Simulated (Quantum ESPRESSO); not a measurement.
# PbSe (Clausthalite): potentials for phonons

Wanted: the same phonon run on PbSe (Clausthalite) at several levels.

Main program and level: Quantum ESPRESSO 7.5; DFT LDA, scalar-relativistic, plane waves, GBRV ultrasoft pseudopotentials.

### Step 1. The structure

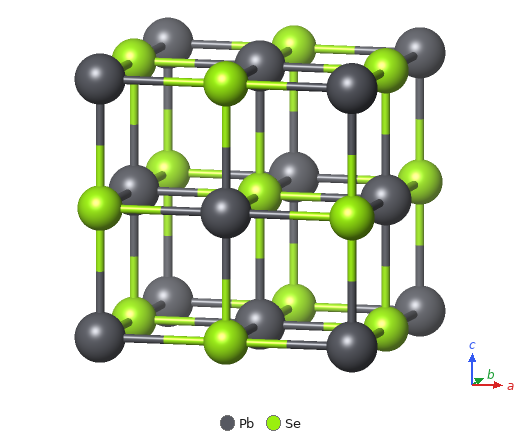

The starting structure, seen slightly off an axis (lead dark grey, selenium green). This picture shows the conventional cell, with its axes. Some periodic images of atoms are drawn too.

### Step 2. A first look

Before anything dear is run, a loose run with smearing shows whether this is a metal and how far the cell is from rest.

probe.in reads:

```
&CONTROL
  calculation = 'scf'
  prefix      = 'x'
  outdir      = './tmp'
  pseudo_dir  = './pseudo'
  tprnfor     = .true.
  tstress     = .true.
  verbosity   = 'high'
/
&SYSTEM
  ibrav       = 0
  nat         = 2
  ntyp        = 2
  ecutwfc     = 40.0
  ecutrho     = 240.0
  occupations = 'smearing'
  smearing    = 'gaussian'
  degauss     = 0.01
/
&ELECTRONS
  conv_thr         = 1.0d-07
  mixing_beta      = 0.7
  electron_maxstep = 100
/
ATOMIC_SPECIES
 Pb    207.2000  Pb.upf
 Se     78.9710  Se.upf
CELL_PARAMETERS angstrom
     0.000000000    3.060650000    3.060650000
     3.060650000    0.000000000    3.060650000
     3.060650000    3.060650000    0.000000000
ATOMIC_POSITIONS crystal
 Pb     0.000000000   0.000000000   0.000000000
 Se     0.500000000   0.500000000   0.500000000
K_POINTS automatic
 6 6 6 0 0 0
```

On the command line:

```sh
OMP_NUM_THREADS=1 mpirun -n 4 pw.x -nk 4 -in probe.in > probe.out
```

Log:

```text
[banners, grids, parts of the stress and lines that vanish by symmetry left out]
Program PWSCF v.7.5
     Message from routine setup:
     using ibrav=0 with symmetry is DISCOURAGED, use correct ibrav instead
[...]
kinetic-energy cutoff     =      40.0000  Ry
     charge density cutoff     =     240.0000  Ry
     scf convergence threshold =      1.0E-07
[...]
Exchange-correlation= SLA  PZ   NOGX NOGC
                           (   1   1   0   0   0   0   0)
[...]
48 Sym. Ops., with inversion, found
[...]
(     0          1          0      )
                  (     0          0          1      )
[...]
( -0.0000000  1.0000000  0.0000000 )
                  ( -0.0000000  0.0000000  1.0000000 )
[...]
(     1          0         -1      )
                  (     0          0         -1      )
[...]
(  0.0000000 -1.0000000 -0.0000000 )
[...]
(    -1          1          0      )
                  (     0          1         -1      )
[...]
( -1.0000000  0.0000000 -0.0000000 )
                  ( -0.0000000  1.0000000 -0.0000000 )
[...]
number of k points=    16  Gaussian smearing, width (Ry)=  0.0100
[...]
End of self-consistent calculation
[...]
the Fermi energy is     7.9064 ev
!    total energy              =    -207.29383130 Ry
[...]
convergence has been achieved in   7 iterations
[...]
atom    1 type  1   force =    -0.00000000    0.00000000   -0.00000000
     atom    2 type  2   force =     0.00000000   -0.00000000    0.00000000
[...]
Total force =     0.000000     Total SCF correction =     0.000000
[...]
total   stress  (Ry/bohr**3)                   (kbar)     P=      -23.13
[...]
XML data file, charge density, pseudopotentials, collected wavefunctions

   JOB DONE.
```

The job ended after 3.4 s (4 MPI ranks of Arm Neoverse V1, shared host).

Read from the output:

```yaml
volume_per_atom: 28.67 Å³
pressure: -2.313 GPa
gap_on_the_k_mesh: 0.1883 eV
```

A gap of 0.19 eV on this mesh is too small to trust, so smearing is kept; the start stands at -2.3 GPa.

### Step 3. Relaxing the cell and atoms

The relaxation runs at a cutoff a fifth above that of the response, since stress converges more slowly with the basis than frequencies do. Forces and stress are brought to rest with tight thresholds.

relax.in reads:

```
&CONTROL
  calculation   = 'vc-relax'
  prefix        = 'x'
  outdir        = './tmp'
  pseudo_dir    = './pseudo'
  tprnfor       = .true.
  tstress       = .true.
  forc_conv_thr = 2.0d-05
  etot_conv_thr = 1.0d-07
  nstep         = 40
/
&SYSTEM
  ibrav       = 0
  nat         = 2
  ntyp        = 2
  ecutwfc     = 48
  ecutrho     = 288.0
  occupations = 'smearing'
  smearing    = 'gaussian'
  degauss     = 0.002
/
&ELECTRONS
  conv_thr         = 1.0d-11
  mixing_beta      = 0.7
  electron_maxstep = 100
/
&IONS
/
&CELL
  press_conv_thr = 0.2
/
ATOMIC_SPECIES
 Pb    207.2000  Pb.upf
 Se     78.9710  Se.upf
CELL_PARAMETERS angstrom
     0.000000000    3.060650000    3.060650000
     3.060650000    0.000000000    3.060650000
     3.060650000    3.060650000    0.000000000
ATOMIC_POSITIONS crystal
 Pb     0.000000000   0.000000000   0.000000000
 Se     0.500000000   0.500000000   0.500000000
K_POINTS automatic
 8 8 8 0 0 0
```

On the command line:

```sh
OMP_NUM_THREADS=1 mpirun -n 4 pw.x -nk 4 -in relax.in > relax.out
```

Log:

```text
[banners, grids, parts of the stress and lines that vanish by symmetry left out]
[banner, memory and clock lines left out]
Program PWSCF v.7.5

[...]
kinetic-energy cutoff     =      48.0000  Ry
     charge density cutoff     =     288.0000  Ry
     scf convergence threshold =      1.0E-11
[...]
energy convergence thresh.=      1.0E-07
     force convergence thresh. =      2.0E-05
     press convergence thresh. =      2.0E-01
     Exchange-correlation= SLA  PZ   NOGX NOGC
                           (   1   1   0   0   0   0   0)
[...]
48 Sym. Ops., with inversion, found
[...]
number of k points=    29  Gaussian smearing, width (Ry)=  0.0020
[...]
End of self-consistent calculation
[...]
the Fermi energy is     7.9093 ev
!    total energy              =    -207.29388565 Ry
[...]
convergence has been achieved in  11 iterations
[...]
atom    1 type  1   force =     0.00000000   -0.00000000   -0.00000000
     atom    2 type  2   force =     0.00000000    0.00000000    0.00000000
     Total force =     0.000000     Total SCF correction =     0.000000
[...]
total   stress  (Ry/bohr**3)                   (kbar)     P=      -22.59
[...]
number of bfgs steps    =   0
[...]
CELL_PARAMETERS (angstrom)
[...]
ATOMIC_POSITIONS (crystal)
Pb              -0.0000000000       -0.0000000000        0.0000000000
Se               0.5000000000        0.5000000000        0.5000000000
[...]
New effective cutoffs (rho, wfc):  290.18   48.37
[...]
End of self-consistent calculation
[...]
the Fermi energy is     8.0796 ev
!    total energy              =    -207.29447944 Ry
[...]
convergence has been achieved in   8 iterations
[...]
atom    1 type  1   force =     0.00000000   -0.00000000    0.00000000
     atom    2 type  2   force =    -0.00000000   -0.00000000    0.00000000
     Total force =     0.000000     Total SCF correction =     0.000000
[...]
total   stress  (Ry/bohr**3)                   (kbar)     P=      -16.80
[...]
number of bfgs steps    =   1
[...]
CELL_PARAMETERS (angstrom)
[...]
ATOMIC_POSITIONS (crystal)
Pb              -0.0000000000        0.0000000000       -0.0000000000
Se               0.5000000000        0.5000000000        0.5000000000
[...]
New effective cutoffs (rho, wfc):  293.56   48.93
[...]
End of self-consistent calculation
[...]
the Fermi energy is     8.3406 ev
!    total energy              =    -207.29502748 Ry
[...]
convergence has been achieved in  10 iterations
[...]
atom    1 type  1   force =    -0.00000000    0.00000000   -0.00000000
     atom    2 type  2   force =     0.00000000    0.00000000   -0.00000000
     Total force =     0.000000     Total SCF correction =     0.000000
[...]
total   stress  (Ry/bohr**3)                   (kbar)     P=       -7.50
[...]
number of bfgs steps    =   2
[...]
CELL_PARAMETERS (angstrom)
[...]
ATOMIC_POSITIONS (crystal)
[...]
New effective cutoffs (rho, wfc):  296.28   49.39
[...]
End of self-consistent calculation
[...]
the Fermi energy is     8.5511 ev
!    total energy              =    -207.29514513 Ry
[...]
convergence has been achieved in  10 iterations
[...]
atom    1 type  1   force =    -0.00000000   -0.00000000    0.00000000
     atom    2 type  2   force =     0.00000000   -0.00000000    0.00000000
     Total force =     0.000000     Total SCF correction =     0.000000
[...]
total   stress  (Ry/bohr**3)                   (kbar)     P=        0.21
[...]
number of bfgs steps    =   3
[...]
CELL_PARAMETERS (angstrom)
[...]
ATOMIC_POSITIONS (crystal)
[...]
New effective cutoffs (rho, wfc):  296.21   49.37
[...]
End of self-consistent calculation
[...]
the Fermi energy is     8.5454 ev
!    total energy              =    -207.29514523 Ry
[...]
convergence has been achieved in   6 iterations
[...]
atom    1 type  1   force =    -0.00000000   -0.00000000    0.00000000
     atom    2 type  2   force =     0.00000000   -0.00000000   -0.00000000
     Total force =     0.000000     Total SCF correction =     0.000000
[...]
total   stress  (Ry/bohr**3)                   (kbar)     P=        0.00
[...]
bfgs converged in   5 scf cycles and   4 bfgs steps
[...]
End of BFGS Geometry Optimization
     Final enthalpy           =    -207.2951452319 Ry
     File ./tmp/x.bfgs deleted, as requested
[...]
CELL_PARAMETERS (angstrom)
[...]
ATOMIC_POSITIONS (crystal)
Pb              -0.0000000000       -0.0000000000       -0.0000000000
Se               0.5000000000        0.5000000000        0.5000000000
[...]
Final scf calculation at the relaxed structure.
[...]
kinetic-energy cutoff     =      48.0000  Ry
     charge density cutoff     =     288.0000  Ry
     scf convergence threshold =      1.0E-13
[...]
press convergence thresh. =      2.0E-01
     Exchange-correlation= SLA  PZ   NOGX NOGC
                           (   1   1   0   0   0   0   0)
[...]
48 Sym. Ops., with inversion, found
[...]
number of k points=    29  Gaussian smearing, width (Ry)=  0.0020
[...]
c_bands:  1 eigenvalues not converged
     c_bands:  1 eigenvalues not converged
[...]
c_bands:  1 eigenvalues not converged
[...]
End of self-consistent calculation
[...]
the Fermi energy is     8.5454 ev
!    total energy              =    -207.29510067 Ry
[...]
convergence has been achieved in  11 iterations
[...]
atom    1 type  1   force =     0.00000000   -0.00000000   -0.00000000
     atom    2 type  2   force =    -0.00000000    0.00000000    0.00000000
     Total force =     0.000000     Total SCF correction =     0.000000
[...]
total   stress  (Ry/bohr**3)                   (kbar)     P=       -0.10
[...]
XML data file, charge density, pseudopotentials, collected wavefunctions
```

The job ended after 38 s (4 MPI ranks).

The steps of the relaxation:

| step | energy less that of the first step (eV) | largest force (eV/Å) | pressure (GPa) | volume (Å³) |
| --- | --- | --- | --- | --- |
| 1 | 0.0000 | 0.0000 | -2.26 | 57.34 |
| 2 | -0.0081 | 0.0000 | -1.68 | 56.68 |
| 3 | -0.0155 | 0.0000 | -0.75 | 55.71 |
| 4 | -0.0171 | 0.0000 | 0.02 | 54.94 |
| 5 | -0.0171 | 0.0000 | 0.00 | 54.96 |
| 6 | -0.0165 | 0.0000 | -0.01 | 54.96 |

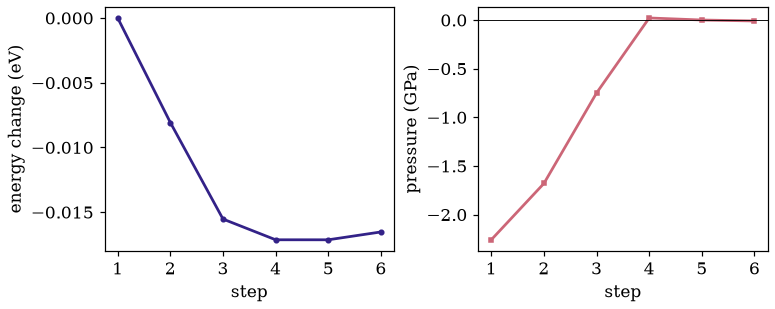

Energy and pressure along the relaxation.

| conventional cell, symmetrised | before | after | change |
| --- | --- | --- | --- |
| a (Å) | 6.121 | 6.035 | -1.4 % |
| b (Å) | 6.121 | 6.035 | -1.4 % |
| c (Å) | 6.121 | 6.035 | -1.4 % |
| volume (Å³/atom) | 28.67 | 27.48 | -4.1 % |

The relaxed structure:

```
Pb Se
1.0
     0.00000    3.01772    3.01772
     3.01772    0.00000    3.01772
     3.01772    3.01772    0.00000
Pb Se
1 1
Direct
  0.00000 0.00000 0.00000
  0.50000 0.50000 0.50000
```

The last row of the table of steps is pw.x's closing run on a basis chosen anew for the final cell, so its energy can jump.

Numbers from this step:

```yaml
volume_per_atom: 27.48 Å³
pressure: -0.01 GPa
gap_on_the_k_mesh: 0.04120 eV
```

The volume changes by -4.1 % from the cell with which this run began.

### Step 4. Ground state

Perturbation theory inherits every error of the wavefunctions, so the threshold is set near the limit of the arithmetic. Smearing stays on, as the first look found no gap above 0.3 eV.

scf.in reads:

```
&CONTROL
  calculation = 'scf'
  prefix      = 'x'
  outdir      = './tmp'
  pseudo_dir  = './pseudo'
  tprnfor     = .true.
  tstress     = .true.
/
&SYSTEM
  ibrav       = 0
  nat         = 2
  ntyp        = 2
  ecutwfc     = 40.0
  ecutrho     = 240.0
  occupations = 'smearing'
  smearing    = 'gaussian'
  degauss     = 0.002
/
&ELECTRONS
  conv_thr         = 1.0d-12
  mixing_beta      = 0.7
  electron_maxstep = 100
/
ATOMIC_SPECIES
 Pb    207.2000  Pb.upf
 Se     78.9710  Se.upf
CELL_PARAMETERS angstrom
     0.000000000    3.017724821    3.017724821
     3.017724821    0.000000000    3.017724821
     3.017724821    3.017724821    0.000000000
ATOMIC_POSITIONS crystal
 Pb     0.000000000   0.000000000   0.000000000
 Se     0.500000000   0.500000000   0.500000000
K_POINTS automatic
 8 8 8 0 0 0
```

On the command line:

```sh
OMP_NUM_THREADS=1 mpirun -n 4 pw.x -nk 4 -in scf.in > scf.out
```

Log:

```text
[banners, grids, parts of the stress and lines that vanish by symmetry left out]
[banner, memory and clock lines left out]
Program PWSCF v.7.5

[...]
kinetic-energy cutoff     =      40.0000  Ry
     charge density cutoff     =     240.0000  Ry
     scf convergence threshold =      1.0E-12
[...]
Exchange-correlation= SLA  PZ   NOGX NOGC
                           (   1   1   0   0   0   0   0)
[...]
48 Sym. Ops., with inversion, found
[...]
number of k points=    29  Gaussian smearing, width (Ry)=  0.0020
[...]
End of self-consistent calculation
[...]
the Fermi energy is     8.5454 ev
!    total energy              =    -207.29474439 Ry
[...]
convergence has been achieved in  14 iterations
[...]
atom    1 type  1   force =    -0.00000000    0.00000000   -0.00000000
     atom    2 type  2   force =     0.00000000    0.00000000   -0.00000000
     Total force =     0.000000     Total SCF correction =     0.000000
[...]
total   stress  (Ry/bohr**3)                   (kbar)     P=        0.04
[...]
XML data file, charge density, pseudopotentials, collected wavefunctions
```

Elapsed: 7.8 s, on 4 MPI ranks; 31 s of CPU time.

This step gave:

* pressure: 0.004 GPa
* gap on the k-mesh: 0.04110 eV

The cell stands at 0.004 GPa, close enough for phonons.

[end of part 1 of 3]

[Host names and launcher messages were left out of these logs when they were recorded.]

[Logs are printed without paths, hosts, clocks, repeated set-up lines and the standing remarks that a program may print on its own settings, such as how far it seeks lower states.]

[Hosts, paths, dates, database ids (printed as entryN), source tags and the programs' standing remarks are cut or masked in the printed files.]
